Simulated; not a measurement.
# Al₂Cu: electron bands

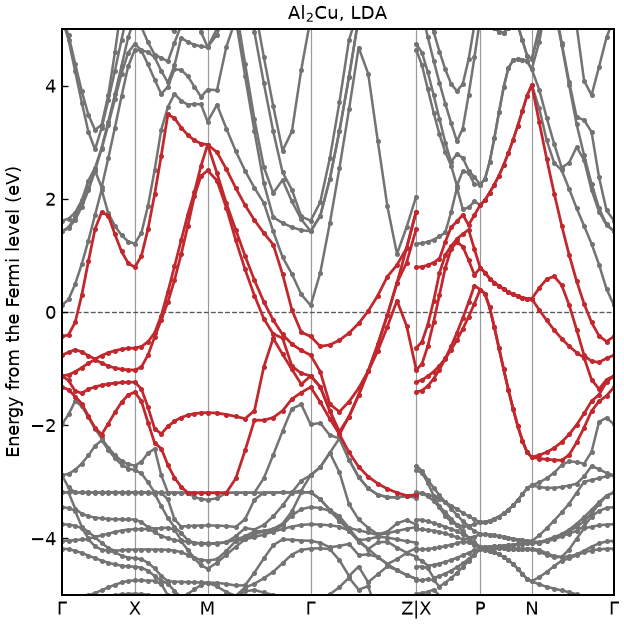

Khatyrkite (Al₂Cu) in the tetragonal space group I4/mcm, a = 6.067 Å and c = 4.877 Å. The bands below were computed with LDA (a plane-wave cutoff of 420 eV and 10 × 10 × 10 k-points). Dots are the computed points. Zero is the Fermi level.

Five bands cross the Fermi level on these lines, so there is no gap. The lowest of them runs from −3.25 eV between Z and Γ (about 9 % of the way from Z) to 0.40 eV at P. Another, higher up, runs from −2.57 eV at N to 0.46 eV between P and X (about 9 % of the way from P).

Run time: 12 s on 4 threads of Intel Xeon Platinum 8488C (Sapphire Rapids), shared host (SCF, bands and DOS, LDA, Al2Cu, 6 atoms, k-mesh 10×10×10, cutoff 420 eV, dense mesh 16×16×16).
